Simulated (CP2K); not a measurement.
# A workflow on AlCl (aluminium monochloride)

Wanted: a geometry optimisation (singlet AlCl, AM1), then energy and forces (doublet AlCl−, AM1), then a geometry optimisation (doublet AlCl−, AM1), then energy and gradient (singlet AlCl, AM1) of AlCl. 

The calculation is run with CP2K 2026.2.

1 further run of the same task is left out (set aside as unsound or not needed).

**The experiment to reproduce.**

Huber and Herzberg, Constants of Diatomic Molecules quotes, for the gas: bond length 2.13011 Å.

The results are compared with them further down.

## (1) The molecule

AlCl: 2 atoms, total charge 0, spin state singlet. As SMILES, `[Al][Cl]`. Geometry: the measured bond length. The run starts from this shape.

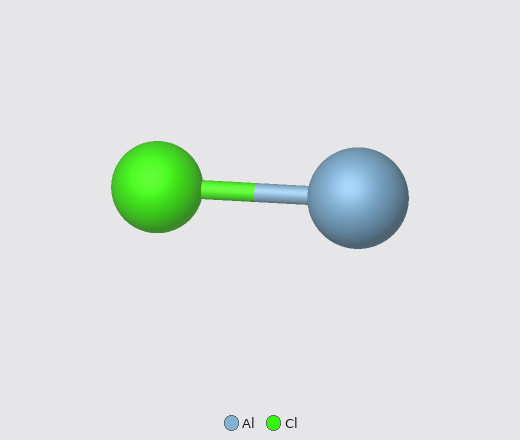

Viewed from a chosen angle; aluminium light blue, chlorine green.

## (2) A structure relaxation at AM1 (run 1)

Contents of qs.inp:

```
&GLOBAL
  PROJECT qs
  RUN_TYPE GEO_OPT
  PRINT_LEVEL LOW
&END GLOBAL
&FORCE_EVAL
  METHOD QUICKSTEP
  &DFT
    CHARGE 0
    MULTIPLICITY 1
    &QS
      METHOD AM1
      EPS_DEFAULT 1.0E-10
      &SE
        &COULOMB
          CUTOFF [angstrom] 50
          RC_RANGE [angstrom] 0
        &END COULOMB
        &EXCHANGE
          CUTOFF [angstrom] 50
          RC_RANGE [angstrom] 0
        &END EXCHANGE
      &END SE
    &END QS
    # isolated system
    &POISSON
      PERIODIC NONE
      POISSON_SOLVER ANALYTIC
    &END POISSON
    &SCF
      SCF_GUESS ATOMIC
      EPS_SCF 1.0E-06
      MAX_SCF 100
      ADDED_MOS 2
      &DIAGONALIZATION
        ALGORITHM STANDARD
      &END DIAGONALIZATION
      &MIXING
        METHOD DIRECT_P_MIXING
        ALPHA 0.4
      &END MIXING
    &END SCF
    # extra output
    &PRINT
      &MOMENTS
        PERIODIC F
        REFERENCE COM
        MAX_MOMENT 1
      &END MOMENTS
      &MULLIKEN OFF
      &END MULLIKEN
      &HIRSHFELD OFF
      &END HIRSHFELD
    &END PRINT
  &END DFT
  # structure
  &SUBSYS
    # box in angstrom
    &CELL
      ABC [angstrom] 8 8 10.1
      PERIODIC NONE
    &END CELL
    &COORD
      Al     0.000000     0.000000     0.000000
      Cl     0.000000     0.000000     2.130113
    &END COORD
    &TOPOLOGY
      &CENTER_COORDINATES
      &END CENTER_COORDINATES
    &END TOPOLOGY
  &END SUBSYS
&END FORCE_EVAL
&MOTION
  &GEO_OPT
    OPTIMIZER BFGS
    MAX_ITER 100
    MAX_FORCE 4.5E-04
    RMS_FORCE 3.0E-04
  &END GEO_OPT
  # extra output
  &PRINT
    &TRAJECTORY
      &EACH
        GEO_OPT 1
      &END EACH
    &END TRAJECTORY
    &FORCES ON
      &EACH
        GEO_OPT 1
      &END EACH
    &END FORCES
    &RESTART OFF
    &END RESTART
    &RESTART_HISTORY OFF
    &END RESTART_HISTORY
  &END PRINT
&END MOTION
```

Launch:

```console
OMP_NUM_THREADS=1 cp2k.psmp qs.inp > qs.out
```

Standard output:

```text
CP2K| version string:                                       CP2K version 2026.2
 CP2K| Input file name                                                    qs.inp

 GLOBAL| Basis set file name                                           BASIS_SET
 GLOBAL| Potential file name                                           POTENTIAL
 GLOBAL| Coordinate file name                                      __STD_INPUT__
 GLOBAL| Method name                                                        CP2K
 GLOBAL| Project name                                                         qs
 GLOBAL| Run type                                                        GEO_OPT
 GLOBAL| FFT library                                                       FFTW3
 GLOBAL| Diagonalization library                                       ScaLAPACK
 GLOBAL| Global print level                                                  LOW
 GLOBAL| Total number of message passing processes                             1
 GLOBAL| Number of threads for this process                                    1
 GLOBAL| CPU model name                                                  UNKNOWN

 GENERATE|  Preliminary Number of Bonds generated:                             0
 GENERATE|  Achieved consistency in connectivity generation.

                                   2008 - 2015

 SEMIEMPIRICAL|                             Coulomb Integral cutoff/taper values
 SEMIEMPIRICAL| Cutoff [a.u.]                                             94.486
 SEMIEMPIRICAL| Taper  [a.u.]                                             94.486
 SEMIEMPIRICAL| Range  [a.u.]                                              0.000

 SEMIEMPIRICAL|                            Exchange Integral cutoff/taper values
 SEMIEMPIRICAL| Cutoff [a.u.]                                             94.486
 SEMIEMPIRICAL| Taper  [a.u.]                                             94.486
 SEMIEMPIRICAL| Range  [a.u.]                                              0.000

 TOTAL NUMBERS AND MAXIMUM NUMBERS

  Total number of            - Atomic kinds:                                   2
                             - Atoms:                                          2
                             - Shell sets:                                     4
                             - Shells:                                         4
                             - Primitive Cartesian functions:                 24
                             - Cartesian basis functions:                      8
                             - Spherical basis functions:                      8

  Maximum angular momentum of the orbital basis functions:                     1

 SCF PARAMETERS         Density guess:                                    ATOMIC
                        --------------------------------------------------------
                        max_scf:                                             100
                        max_scf_history:                                       0
                        max_diis:                                              4
                        --------------------------------------------------------
                        eps_scf:                                        1.00E-06
                        eps_scf_history:                                0.00E+00
                        eps_diis:                                       1.00E-01
                        eps_eigval:                                     1.00E-05
                        --------------------------------------------------------
                        level_shift [a.u.]:                             0.000000
                        added MOs                                         2    0
                        --------------------------------------------------------
                        Mixing method:                           DIRECT_P_MIXING
                        --------------------------------------------------------
                        No outer SCF

 BFGS| Use rational function optimization for step estimation:                NO
 BFGS| Use model Hessian for initial guess:                                  YES
 BFGS| Restart Hessian:                                                       NO
 BFGS| Trust radius:                                                       0.472

 *******************************************************************************
 ***                     STARTING GEOMETRY OPTIMIZATION                      ***
 ***                                   BFGS                                  ***
 *******************************************************************************

 Extrapolation method: initial_guess

 Number of electrons:                                                         10
 Number of occupied orbitals:                                                  5
 Number of molecular orbitals:                                                 7

 Number of orbital functions:                                                  8
 Number of independent orbital functions:                                      8

 SCF WAVEFUNCTION OPTIMIZATION

[... 28 lines left out ...]
  Heat of formation [kcal/mol]:                               -12.45488688967242
[... 31 lines left out ...]
  Step     Update method      Time    Convergence         Total energy    Change
[... 26 lines left out ...]
 SE_DIPOLE| Moment [Debye]         -0.00000000      -0.00000000       0.91313444
[... 22 lines left out ...]
 OPT| RMS step size is converged                                              NO
[... 42 lines left out ...]
  *** SCF run converged in    11 steps ***
[... 14 lines left out ...]
 SE_DIPOLE| Derivative [a.u.]       0.00000000       0.00000000       0.00000000
[... 24 lines left out ...]
 OPT| Convergence limit for maximum gradient                        0.0004500000
[... 45 lines left out ...]
  Total energy [eV]:                                         -423.91877643024486
[... 14 lines left out ...]
 OPT| Total energy [hartree]                                      -15.5787290593
[... 18 lines left out ...]
 OPT| Maximum gradient is converged                                           NO
[... 46 lines left out ...]
  Heat of formation [kcal/mol]:                               -15.01808821412820
[... 21 lines left out ...]
 OPT| Convergence limit for maximum step size                       0.0030000000
[... 11 lines left out ...]
 OPT| Convergence limit for RMS gradient                            0.0003000000
[... 49 lines left out ...]
 SE_DIPOLE| Dipole type                                             non-periodic
[... 20 lines left out ...]
 OPT| Maximum step size is converged                                          NO
[... 11 lines left out ...]
 OPT| RMS gradient is converged                                               NO
[... 47 lines left out ...]
 SE_DIPOLE| Moment [a.u.]          -0.00000000       0.00000000       0.02644139
[... 22 lines left out ...]
 OPT| Convergence limit for RMS step size                           0.0015000000
[... 27 lines left out ...]
  Step     Update method      Time    Convergence         Total energy    Change
[... 28 lines left out ...]
 SE_DIPOLE| Moment [Debye]         -0.00000000      -0.00000000      -0.23675639
[... 22 lines left out ...]
 OPT| RMS step size is converged                                              NO
[... 44 lines left out ...]
  *** SCF run converged in    13 steps ***
[... 14 lines left out ...]
 SE_DIPOLE| Derivative [a.u.]       0.00000000       0.00000000       0.00000000
[... 24 lines left out ...]
 OPT| Convergence limit for maximum gradient                        0.0004500000
[... 46 lines left out ...]
  Total energy [eV]:                                         -424.17743210995354
[... 14 lines left out ...]
 OPT| Total energy [hartree]                                      -15.5882344811
[... 18 lines left out ...]
 OPT| Maximum gradient is converged                                           NO
[... 50 lines left out ...]
  Heat of formation [kcal/mol]:                               -20.41936775420426
[... 21 lines left out ...]
 OPT| Convergence limit for maximum step size                       0.0030000000
[... 11 lines left out ...]
 OPT| Convergence limit for RMS gradient                            0.0003000000
[... 45 lines left out ...]
 SE_DIPOLE| Dipole type                                             non-periodic
[... 20 lines left out ...]
 OPT| Maximum step size is converged                                          NO
[... 11 lines left out ...]
 OPT| RMS gradient is converged                                               NO
[... 43 lines left out ...]
 SE_DIPOLE| Moment [a.u.]          -0.00000000      -0.00000000      -0.34282238
[... 22 lines left out ...]
 OPT| Convergence limit for RMS step size                           0.0015000000
[... 27 lines left out ...]
  Step     Update method      Time    Convergence         Total energy    Change
[... 26 lines left out ...]
 SE_DIPOLE| Moment [Debye]         -0.00000000       0.00000000      -0.88891717
[... 22 lines left out ...]
 OPT| RMS step size is converged                                              NO
[... 38 lines left out ...]
  *** SCF run converged in     9 steps ***
[... 6 lines left out ...]
  Total energy [eV]:                                         -424.22757290661775

  Atomic reference energy [eV]:                               423.32338365518154
  Heat of formation [kcal/mol]:                               -20.85110113386213

 SE_DIPOLE| Dipole type                                             non-periodic
 SE_DIPOLE| Moment [a.u.]          -0.00000000       0.00000000      -0.35022950
 SE_DIPOLE| Moment [Debye]         -0.00000000       0.00000000      -0.89019451
 SE_DIPOLE| Derivative [a.u.]       0.00000000       0.00000000       0.00000000

 ENERGY| Total FORCE_EVAL ( QS ) energy [hartree]            -15.590077121506067

 OPT| **************************************************************************
 OPT| Step number                                                             14
 OPT| Optimization method                                                   BFGS
 OPT| Total energy [hartree]                                      -15.5900771215
 OPT| Effective energy change [hartree]                            -0.0000000220
 OPT| Predicted energy change [hartree]                            -0.0000000223
 OPT| Scaling factor                                                0.3028988665
 OPT| Step size                                                     0.0001951406
 OPT| Trust radius                                                  0.4724315332
 OPT| Decrease in energy                                                     YES
 OPT| Used time [s]                                                        0.014
 OPT|
 OPT| Maximum step size                                             0.0001951406
 OPT| Convergence limit for maximum step size                       0.0030000000
 OPT| Maximum step size is converged                                         YES
 OPT|
 OPT| RMS step size                                                 0.0001126645
 OPT| Convergence limit for RMS step size                           0.0015000000
 OPT| RMS step size is converged                                             YES
 OPT|
 OPT| Maximum gradient                                              0.0000014189
 OPT| Convergence limit for maximum gradient                        0.0004500000
 OPT| Maximum gradient is converged                                          YES
 OPT|
 OPT| RMS gradient                                                  0.0000008192
 OPT| Convergence limit for RMS gradient                            0.0003000000
 OPT| RMS gradient is converged                                              YES
 OPT| **************************************************************************
 OPT| Estimated peak process memory after this step [MiB]                    138

 *******************************************************************************
 ***                    GEOMETRY OPTIMIZATION COMPLETED                      ***
 *******************************************************************************

 write_final_structure: Optimization converged, writing XYZ file gladly:
  qs-FINAL-1_14.xyz

 write_final_structure: Optimization converged, writing CIF file gladly:
  qs-FINAL-1_14.cif

 write_final_structure: Done!

                    Reevaluating energy at the minimum

 Extrapolation method: ASPC

 Number of electrons:                                                         10
 Number of occupied orbitals:                                                  5
 Number of molecular orbitals:                                                 7

 Number of orbital functions:                                                  8
 Number of independent orbital functions:                                      8

 SCF WAVEFUNCTION OPTIMIZATION

  Step     Update method      Time    Convergence         Total energy    Change
  ------------------------------------------------------------------------------
     1 P_Mix/Diag. 0.40E+00    0.0     0.00360642       -15.5900584048 -1.56E+01
     2 P_Mix/Diag. 0.40E+00    0.0     0.00245451       -15.5900647021 -6.30E-06
     3 DIIS/Diag.  0.26E-03    0.0     0.00211511       -15.5900690717 -4.37E-06
     4 DIIS/Diag.  0.77E-04    0.0     0.00018635       -15.5900770963 -8.02E-06
     5 DIIS/Diag.  0.13E-03    0.0     0.00011785       -15.5900770534  4.29E-08
     6 DIIS/Diag.  0.98E-04    0.0     0.00036994       -15.5900770826 -2.92E-08
     7 DIIS/Diag.  0.44E-06    0.0     0.00000184       -15.5900771215 -3.89E-08
     8 DIIS/Diag.  0.15E-06    0.0     0.00000033       -15.5900771215 -1.24E-12

  *** SCF run converged in     8 steps ***

  Core-core repulsion energy [eV]:                            137.33189961010407
  Core Hamiltonian energy [eV]:                              -695.31550659200150
  Two-electron integral energy [eV]:                          267.51206815056690
  Electronic energy [eV]:                                    -561.55947251671796

  Total energy [eV]:                                         -424.22757290661389

  Atomic reference energy [eV]:                               423.32338365518154
  Heat of formation [kcal/mol]:                               -20.85110113377296

 SE_DIPOLE| Dipole type                                             non-periodic
 SE_DIPOLE| Moment [a.u.]          -0.00000000       0.00000000      -0.35022779
 SE_DIPOLE| Moment [Debye]         -0.00000000       0.00000000      -0.89019016
 SE_DIPOLE| Derivative [a.u.]       0.00000000       0.00000000       0.00000000

 ENERGY| Total FORCE_EVAL ( QS ) energy [hartree]            -15.590077121505921

 MEMORY| Estimated peak process memory [MiB]                                 139

 -------------------------------------------------------------------------------
 -                                                                             -
 -                                T I M I N G                                  -
 -                                                                             -
 -------------------------------------------------------------------------------
 SUBROUTINE                       CALLS  ASD         SELF TIME        TOTAL TIME
                                MAXIMUM       AVERAGE  MAXIMUM  AVERAGE  MAXIMUM
 CP2K                                 1  1.0    0.002    0.002    0.271    0.271
 cp_geo_opt                           1  2.0    0.000    0.000    0.265    0.265
 geoopt_bfgs                          1  3.0    0.003    0.003    0.265    0.265
 cp_eval_at                          16  4.0    0.002    0.002    0.256    0.256
 qs_energies                         16  5.9    0.001    0.001    0.243    0.243
 qs_forces                           15  5.0    0.001    0.001    0.242    0.242
 scf_env_do_scf                      16  6.9    0.000    0.000    0.218    0.218
 scf_env_do_scf_inner_loop          185  8.0    0.009    0.009    0.218    0.218
 qs_scf_new_mos                     185  9.0    0.001    0.001    0.155    0.155
 calculate_dm_sparse                200 10.0    0.001    0.001    0.112    0.112
 cp_dbcsr_plus_fm_fm_t              200 11.0    0.002    0.002    0.111    0.111
 dbcsr_multiply_generic             200 12.0    0.005    0.005    0.085    0.085
 make_m2s                           400 13.0    0.003    0.003    0.043    0.043
 rebuild_ks_matrix                  200  9.7    0.000    0.000    0.041    0.041
 build_se_fock_matrix               200 10.7    0.001    0.001    0.040    0.040
 -------------------------------------------------------------------------------

 -------------------------------------------------------------------------------
```

Run time: 0.5 s. Hardware: 1 thread of Arm Neoverse V1, shared host.

Step by step:

```tsv
step	energy from the first frame kept (eV)	largest force (eV/Å)
1	0.0000	0.8314
2	0.8761	11.5131
3	-0.0331	1.1389
4	-0.0889	1.5104
5	1.9256	16.2910
6	-0.1588	1.7456
7	-0.2364	1.7000
8	3.5921	22.2450
9	-0.2917	1.3724
10	-0.3232	0.9264
11	-0.3370	0.5564
12	-0.3418	0.0863
13	-0.3419	0.0059
14	-0.3419	0.0001
15	-0.3419	0.0001
```

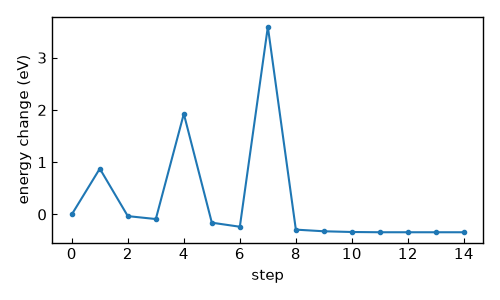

Energy along the run.

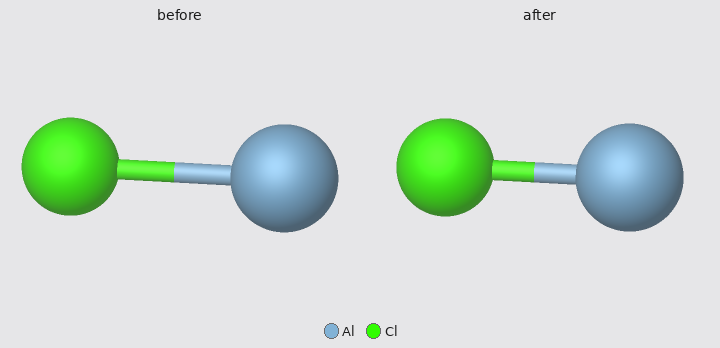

Before and after, at one scale.

After the run. Bond lengths: Al1–Cl2 1.836 Å.

[end of part 1 of 2]
